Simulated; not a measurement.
# AlN (P6_3mc): vanadium_Al, q = 0, part 2 of 2

How does the lattice of AlN (P6_3mc) respond to vanadium_Al at charge 0, and which states lie at the filling edge? The model is a cell of 96 host atoms with 1 Al taken out and 1 V put in.

Plane-wave PAW DFT, PBE; relaxation and single points of a defect supercell.

So far: Set-up; Geometry, PBE.

## Step 2: Geometry, PBE (continued)

Level of this step: plane-wave PAW DFT, PBE; relaxation of all atoms of a defect supercell.

The steps of the relaxation:

| step | energy less that of the first step (eV) | largest force component (eV/Å) |
| --- | --- | --- |
| 1 | 0.0000 | 2.7131 |
| 2 | -1.9001 | 1.1255 |
| 3 | -2.6915 | 0.0516 |
| 4 | -2.6915 | 0.0515 |
| 5 | -2.6930 | 0.0061 |
| 6 | -2.6930 | 0.0061 |

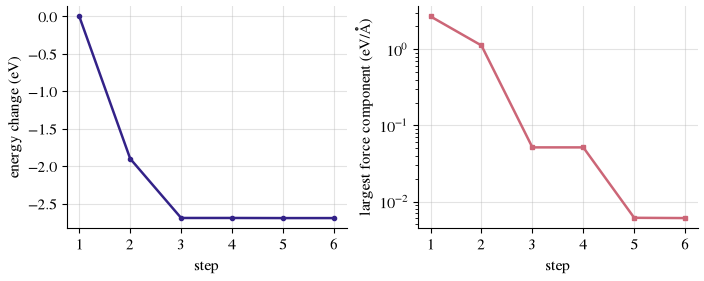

Energy and largest force along the relaxation.

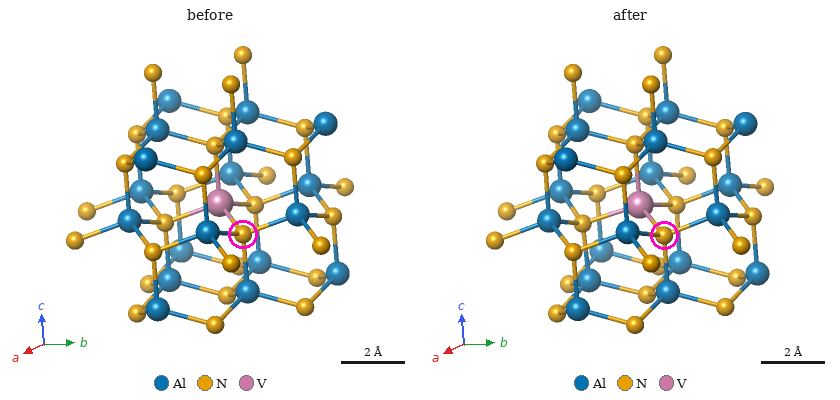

Before and after: the atoms that start within 5 Å of the centre. N84, which moves most, is ringed if it is among them.

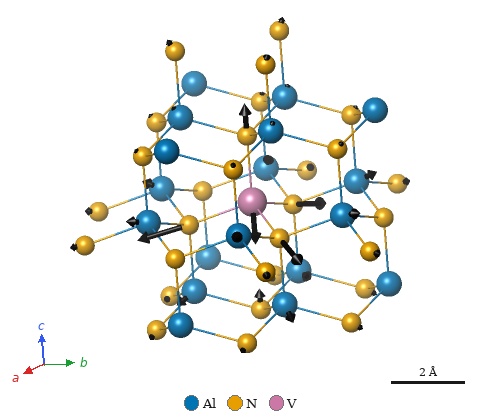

Displacements in the relaxation from the typed sites near the centre, exaggerated, the mean shift taken out; the longest in the cell stands for 0.08 Å.

The atoms that moved most (Å, from the sites as typed, ahead of the random displacement, the mean shift of all atoms taken out):

| atom | dx | dy | dz | length |
| --- | --- | --- | --- | --- |
| N84 | 0.000 | 0.082 | -0.022 | 0.085 |
| N83 | 0.071 | -0.041 | -0.022 | 0.085 |
| N82 | -0.071 | -0.041 | -0.022 | 0.084 |
| V77 | 0.000 | 0.000 | -0.059 | 0.059 |
| N92 | 0.000 | 0.000 | 0.046 | 0.046 |
| N80 | 0.000 | 0.000 | 0.024 | 0.024 |
| Al54 | -0.011 | 0.021 | 0.005 | 0.024 |
| Al78 | 0.024 | -0.001 | 0.005 | 0.024 |

The largest force component ends at 0.0061 eV/Å, within the tolerance of 0.01 eV/Å. The energy fell by 2.69 eV, counted from the randomly displaced start.

Neighbours of V77 at the end:

| atom | distance (Å) |
| --- | --- |
| N82 | 1.969 |
| N84 | 1.969 |
| N83 | 1.970 |
| N92 | 2.019 |
| N80 | 3.020 |
| Al73 | 3.068 |
| Al75 | 3.068 |
| Al74 | 3.068 |

## Step 3: Single point on the relaxed structure

This run also reports how far each state near the gap is spread, and the spin density at the nuclei.

Input file q0_M2.point/input.yaml:

```yaml
crystal:
  checkpoint: "../q0_M2.relax_smeared.run"
  host: checkpoint
basis:
  ecutwfc: 420
  xc_grid: 2
hamiltonian:
  xc: pbe
kpoints:
  mp_grid: { grid: [1, 1, 1] }
magnetization:
  spin_polarized: true
  initial_magnetization: 2
  spin_locking: { lock_magnetization: hard }
scf:
  occupations: { method: fermi_dirac, width: 0.01 }
  max_iter: 100
output:
  forces: true
  eigenvalues: true
  charged_corrections:
    epsilon: [4.48, 4.48, 4.7]
    static_epsilon: [8.29, 8.29, 9.84]
    defect_position: [0.666667, 0.666667, 0.500109]
  eigenstates: { localisation: true }
  populations: true
  efg: {}
  band_densities: [{ bands: [v1, v1] }, { bands: [c1, c1] }]
  write_density: true
  write_potential: true
  volumetric_format: npy
  elf: true
checkpoint:
  read: "../q0_M2.relax_smeared.run"
  write: "../q0_M2.point.run"
  compress: false
  write_wavefunctions: false
  write_every: 100000
```

Launch:

```bash
> dft run input.yaml --threads 4 --pin off --max-ram 9420MiB --backend cpu --events-out ev --progress --plain --runs-dir out
```

Numbers of over 12 decimals in the logs are rounded to 6 here.

The log of the run:

```text
[...]
Warning: at least one further symmetry operation maps every atom of the structure, as the run holds it, onto an atom to within 1.70e-5 (fractional), and is not used: to satisfy it, and what else the atoms miss by up to 2.00e-5, twice [...]
crystal.checkpoint: the structure is that of <dir>, a `relax` run, at its step 6: its result, under pbe at a charge of 0 e; 96 atoms read, 1 with a starting moment; crystal.structure_sha256 for this input is
[...]
Crystal: 96 atoms, lattice volume = 1021.939 Å³
Basis set: ecut = 420 eV, 20001 PW (Γ), exchange–correlation on 150×150×144 points (8 copies of the dense FFT grid, shifted against one another)
Bands: 294, of which v1, the nominal top of the filled ones, is band 197 counted from 1 (196 counted from 0)
Symmetry: 1 space group operations
[...]
k-points: 1
[...]
Starting moments: Σ|m| = 2 μB on 1 of 96 sites; this step starts from the density that it was given
[...]
SCF iter   1: F=—  HF=-46736.220590 eV  |F-HF|=—  |Δ(HF+E_count)|=         —  Δρ=1.01e-6 (↑1.01e-6 ↓7.35e-7)  dr2=1.84e-8  dr2_m=1.41e-9  M=2.000 μB ∫|m|=2.179 μB  β_m=0.30  ethr=1.48e-11  ⟨swp⟩=3.0  Hψ=1380  notcnv=0
[...]
SCF iter   2: F=-46736.220590 eV  HF=-46736.220590 eV  |F-HF|=4.75e-9  |Δ(HF+E_count)|=   3.80e-9  Δρ=7.90e-7 (↑7.90e-7 ↓5.51e-7)  dr2=1.09e-8  dr2_m=9.03e-10  M=2.000 μB ∫|m|=2.179 μB  ethr=4.67e-12  ⟨swp⟩=5.5  Hψ=2069  notcnv=0
SCF 1 converged in 2 iterations: F = -46736.220590 eV  dr2 = 1.09e-8
[...]
SCF converged after 2 iterations
Magnetization: 2.0000 μB (198.0000 up, 196.0000 down)
Absolute magnetization: 2.1819 μB (∫|ρ↑−ρ↓|, with the PAW one-centre terms)
[...]
Per-site moments (μB) at R_I (Å): [(4.806432052506546e-5, 0.783967), (4.807043499606034e-5, 0.783968), (1.761525075464591e-5, 0.784187), [... 93 left out ...]
Free energy (F): -46736.220590 eV
[...]
Internal energy: -46736.220590 eV  (E = F + TS)
E sigma→0 (E₀):  -46736.220590 eV
Fermi energy:    10.155027 (↑ 10.155027, ↓ 9.063453) eV
[...]
--- Forces (eV/Å), atoms counted from 1 ---
  atom   1  Al    -0.00019298    -0.00009194     0.00042185
  atom   2  Al     0.00037950    -0.00041863    -0.00008545
  [... 71 atoms left out ...]
  atom  74  Al     0.00123680     0.00077006    -0.00081642
  [... 2 atoms left out ...]
  atom  77  V      0.00021519    -0.00009346    -0.00605267
  [... 2 atoms left out ...]
  atom  80  N     -0.00044538     0.00002002     0.00168621
  [... 1 atom left out ...]
  atom  82  N     -0.00123323    -0.00078956     0.00142402
  atom  83  N      0.00041525    -0.00081037     0.00145215
  atom  84  N      0.00030916     0.00079518     0.00148761
  atom  85  Al    -0.00049103    -0.00038356     0.00050394
  atom  86  Al     0.00127986     0.00009373     0.00108275
  atom  87  Al    -0.00024780     0.00029274     0.00129857
  [... 4 atoms left out ...]
  atom  92  N      0.00030107     0.00000253     0.00224143
  [... 4 atoms left out ...]
  max |Σ_I F_I| component: 9.52e-4 eV/Å
--- PAW observables at the nuclei: V_zz in 10²¹ V/m², potentials from the cell's mean, atoms counted from 1 ---
  [... 146 lines on atoms farther from the defect left out ...]
  atom  74  Al V_zz =    +0.661206   η = 0.3651   by run symmetry: allowed
            electrostatic potential = -1231.018449 V   contact ρ = 10081.482717 e/Å³   contact ρ_s (e/Å³): all electrons +0.136056, valence +0.137379
  [... 4 lines on atoms farther from the defect left out ...]
  atom  77  V  V_zz =    -0.201710   η = 0.0022   by run symmetry: allowed
[...]
atom  80  N  V_zz =    +0.494529   η = 0.0019   by run symmetry: allowed
[...]
atom  82  N  V_zz =    -0.378310   η = 0.7741   by run symmetry: allowed
[...]
atom  83  N  V_zz =    -0.377683   η = 0.7752   by run symmetry: allowed
[...]
atom  84  N  V_zz =    -0.378493   η = 0.7732   by run symmetry: allowed
[...]
atom  85  Al V_zz =    +0.672560   η = 0.3662   by run symmetry: allowed
[...]
atom  86  Al V_zz =    +0.673042   η = 0.3671   by run symmetry: allowed
[...]
atom  87  Al V_zz =    +0.673304   η = 0.3646   by run symmetry: allowed
[...]
atom  92  N  V_zz =    +0.094915   η = 0.0086   by run symmetry: allowed
[...]
--- Band table (eV) ---
[...]
--- Löwdin populations: 96 sites ---
  site symbol       q [e]    m [muB]
     0     Al      1.9073     0.0003
     1     Al      1.9073     0.0003
  [... 71 atoms left out ...]
    73     Al      1.9258     0.0057
  [... 2 atoms left out ...]
    76      V     11.8709     1.9089
  [... 2 atoms left out ...]
    79      N      6.0243    -0.0012
  [... 1 atom left out ...]
    81      N      5.9712    -0.0087
    82      N      5.9712    -0.0087
    83      N      5.9712    -0.0087
    84     Al      1.9254     0.0068
    85     Al      1.9254     0.0068
    86     Al      1.9254     0.0068
  [... 4 atoms left out ...]
    91      N      5.9807    -0.0034
  [... 4 atoms left out ...]
  spilling = 0.007762 (of n_electrons = 394.000000)
--- Band densities, each state counted as filled ---
  window                                       electrons  max residual (eV)  cut levels
  bands: [v1, v1]                    1.000000 + 1.000000             6.4e-6           1
  bands: [c1, c1]                    1.000000 + 1.000000             1.3e-5           2
```

The job ended after 24 s (4 threads of Arm Neoverse V1, shared host; peak memory 1.9 GiB; 91 s of CPU time).

From eigenstates.tsv, first k-point; energies on the run's zero. The participation number counts the atoms that a state is spread over, of 96; bands count from 0.

| spin | band | energy (eV) | occupation | participation | largest share on | share |
| --- | --- | --- | --- | --- | --- | --- |
| down | 190 | 6.484 | 1.00 | 44.2 | N57 | 0.05 |
| down | 191 | 6.529 | 1.00 | 40.3 | N79 | 0.05 |
| down | 192 | 6.529 | 1.00 | 40.3 | N57 | 0.04 |
| down | 193 | 6.811 | 1.00 | 57.7 | N71 | 0.03 |
| down | 194 | 6.811 | 1.00 | 57.7 | N24 | 0.03 |
| down | 195 | 7.019 | 1.00 | 59.6 | N19 | 0.02 |
| down | 196 | 11.108 | 0.00 | 94.7 | N80 | 0.01 |
| down | 197 | 11.302 | 0.00 | 3.8 | V77 | 0.50 |
| down | 198 | 11.302 | 0.00 | 3.8 | V77 | 0.50 |
| down | 199 | 11.554 | 0.00 | 2.8 | V77 | 0.59 |
| down | 200 | 11.554 | 0.00 | 2.8 | V77 | 0.59 |
| up | 192 | 6.516 | 1.00 | 37.0 | N80 | 0.04 |
| up | 193 | 6.807 | 1.00 | 56.8 | N71 | 0.03 |
| up | 194 | 6.807 | 1.00 | 56.8 | N24 | 0.03 |
| up | 195 | 7.013 | 1.00 | 59.0 | N19 | 0.02 |
| up | 196 | 9.553 | 1.00 | 1.8 | V77 | 0.75 |
| up | 197 | 9.553 | 1.00 | 1.8 | V77 | 0.75 |
| up | 198 | 10.757 | 0.00 | 3.0 | V77 | 0.57 |
| up | 199 | 10.757 | 0.00 | 3.0 | V77 | 0.57 |
| up | 200 | 11.059 | 0.00 | 9.8 | V77 | 0.31 |
| up | 201 | 11.137 | 0.00 | 11.6 | V77 | 0.28 |
| up | 202 | 12.165 | 0.00 | 81.2 | Al53 | 0.03 |

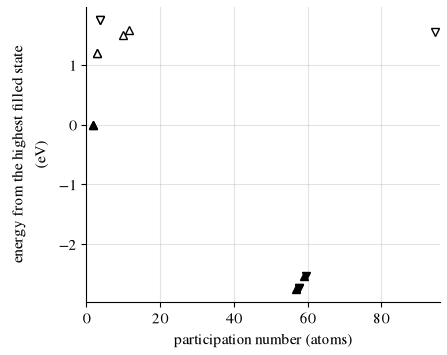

States next to the filling edge at the first k-point: energy against spread. Filled marks are occupied, open marks empty; triangles up and down are the spins.

Under PBE at the zone centre alone, the highest filled state is spin up, spread over 2 of 96 atoms, and the lowest empty one, 1.20 eV above it, is spin up, spread over 3 of 96 atoms.

Löwdin populations of the atoms near the centre, and their excess over far atoms of the same element, which can also hold differences between inequivalent host sites (the log counts sites from 0):

| atom | distance from the centre (Å) | electrons | excess |
| --- | --- | --- | --- |
| V77 | 0.06 | 11.871 | - |
| N92 | 1.96 | 5.981 | -0.047 |
| N83 | 1.98 | 5.971 | -0.057 |
| N82 | 1.99 | 5.971 | -0.057 |
| N84 | 1.99 | 5.971 | -0.057 |
| N80 | 3.08 | 6.024 | -0.003 |
| Al86 | 3.10 | 1.925 | 0.016 |
| Al85 | 3.10 | 1.925 | 0.016 |

The largest moments in the atoms' spheres: V77 1.41, N84 0.00, N82 0.00, N83 0.00, Al73 0.00, Al75 0.00 μB.

Isotropic hyperfine couplings from the contact spin densities (Fermi contact term with core polarisation, no dipolar part), the largest:

| atom | isotope | distance from the centre (Å) | contact spin density (e/Å³) | A (MHz) |
| --- | --- | --- | --- | --- |
| V77 | 51V | 0.06 | -1.25 | -109.2 |
| Al73 | 27Al | 3.11 | 0.136 | 11.8 |
| Al74 | 27Al | 3.11 | 0.136 | 11.8 |
| Al75 | 27Al | 3.11 | 0.136 | 11.7 |
| Al30 | 27Al | 3.15 | 0.116 | 10.0 |
| Al52 | 27Al | 3.15 | 0.116 | 10.0 |
| Al54 | 27Al | 3.16 | 0.116 | 10.0 |
| Al76 | 27Al | 3.16 | 0.116 | 10.0 |
| Al78 | 27Al | 3.15 | 0.116 | 10.0 |
| Al28 | 27Al | 3.15 | 0.116 | 10.0 |

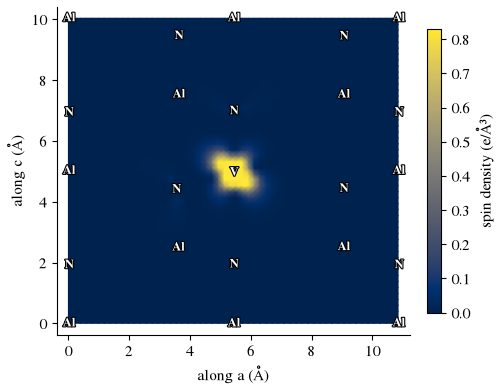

Spin density in the ac plane at fractional y = 0.667, through the centre, with atoms of Al and N and V within 0.45 Å of it.

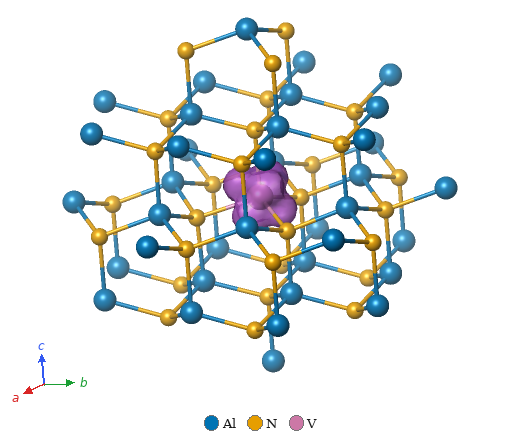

Surface of spin density = 0.098 e/Å³, which holds about 70 % of the integral of its size. Atoms within 5.5 Å of the centre are drawn.

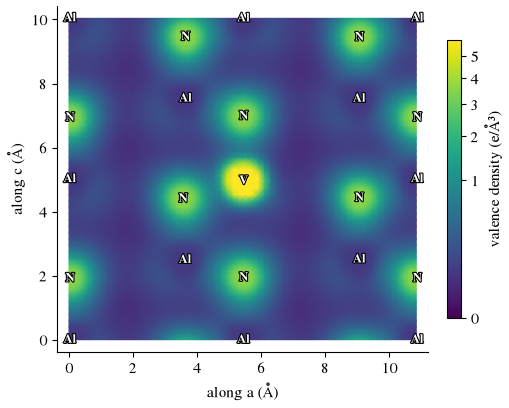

Valence density in the ac plane at fractional y = 0.667, through the centre, with atoms of Al and N and V within 0.45 Å of it. It is the smooth field of the valence electrons, not physical close to the nuclei. The colour scale is stretched toward low values.

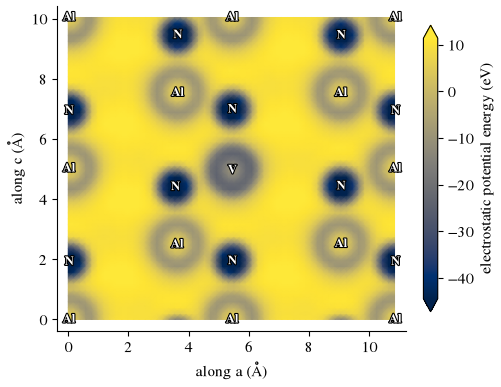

Electrostatic potential energy in the ac plane at fractional y = 0.667, through the centre, with atoms of Al and N and V within 0.45 Å of it. With pseudopotentials it is smooth inside the atoms' cores, unlike the true potential.

From the caveats of place-levels on the PBE run of this state at the zone centre alone, each cut to its opening words:

- charge 0 (2 μB): its only k-point is the zone centre, where a defect's energies can be off by tenths of an eV or more
- charge 0 (2 μB): flagged: stability check not made

## Step 4: What came out

| Quantity | Value |
| --- | --- |
| charge | 0 |
| total moment | 2.00 μB, locked in the input |
| energy gained in the first finished relaxation of this state as set up | 2.69 eV, from the randomly displaced start |
| largest displacement from the ideal sites | 0.08 Å |
| neighbours of V77 | N 1.97, N 1.97, N 1.97, N 2.02, N 3.02, Al 3.07, Al 3.07, Al 3.07 Å |
| move of V77 off its site | 0.06 Å |
| highest filled state at the first k-point | spin up, spread over 2 of 96 atoms |
| lowest empty state at the first k-point | 1.20 eV above it, spin up, spread over 3 of 96 atoms |
| largest moment in an atom's sphere | 1.41 μB on V77 |
| largest contact hyperfine coupling | -109 MHz (51V, V77) |

What this shows: At charge 0 the cell relaxes by 2.69 eV from its start (a figure that depends in part on that start) in its first finished relaxation; after the last one (PBE) atoms stand up to 0.08 Å from the ideal sites; at the first k-point the highest filled state is spread over 2 of 96 atoms and the lowest empty one lies 1.20 eV above it. place-levels (PBE) holds charge 0 at 2 μB (lowest) and 0 μB (0.44 eV over the lowest). The energy fell by 2.693 eV from the randomly displaced start; against the sites as typed, N84 ends farthest off, by 0.08 Å, once the mean shift is taken out. What this leaves open: sampling at the zone centre alone can move energies of charged and open-shell states by tenths of an eV or more in cells of this size; PBE makes the gap too small and tends to spread out bound carriers.

[Logs are printed without paths, hosts, clocks, repeated set-up lines and the standing remarks that a program may print on its own settings, such as how far it seeks lower states.]

[Hosts, paths, dates, database ids (printed as entryN), source tags and the programs' standing remarks are cut or masked in the printed files.]

[A defect's name tells the site on which it was built; relaxed atoms can leave that site.]

[For some hosts the program warned that the k-mesh of the response run may be too coarse for force constants and the static dielectric constant; such warnings are not shown here.]
